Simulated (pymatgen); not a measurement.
# EuMgGe: X-ray and neutron lines compared

EuMgGe in the orthorhombic space group Pnma, with a = 7.633 Å, b = 4.534 Å and c = 8.461 Å (computed by DFT). Both patterns were computed from this one structure by kinematic theory, for Cu Kα radiation (1.5418 Å) and neutrons of 1.225 Å (nuclear scattering alone). The axis Q = 4π sin θ/λ doesn’t depend on the wavelength, so lines of the same planes stand at the same place.

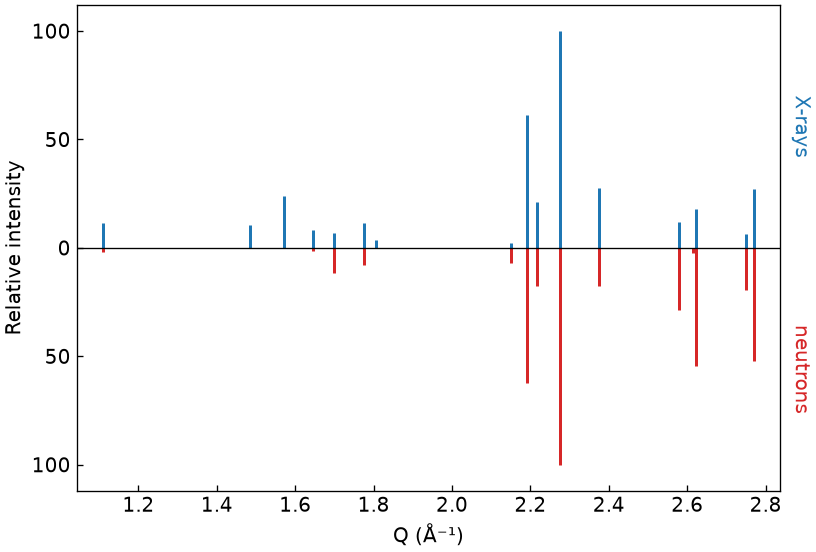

(211), at d = 2.760 Å, is the strongest line with both in the range shown. (013) goes from 18 % with X-rays to 54 % with neutrons. X-rays scatter from electrons, so Eu with 63 of them outweighs Mg with 12, and the atoms' scattering falls off towards high Q. Neutrons scatter from nuclei, without such a fall-off, and with scattering lengths that have nothing to do with the number of electrons: 7.2 fm for Eu, 8.2 fm for Ge and 5.4 fm for Mg. Both patterns are scaled to their strongest line in the range shown; lines under about 1 % are missing. The run says nothing on whether this crystal structure is the stable one.

What the underlying runs cost (pymatgen, EuMgGe), all on 1 thread of Arm Neoverse V2, shared host:

| run | wall time |
| --- | --- |
| X-ray powder pattern | 1.2 s |
| neutron powder pattern | 1.2 s |
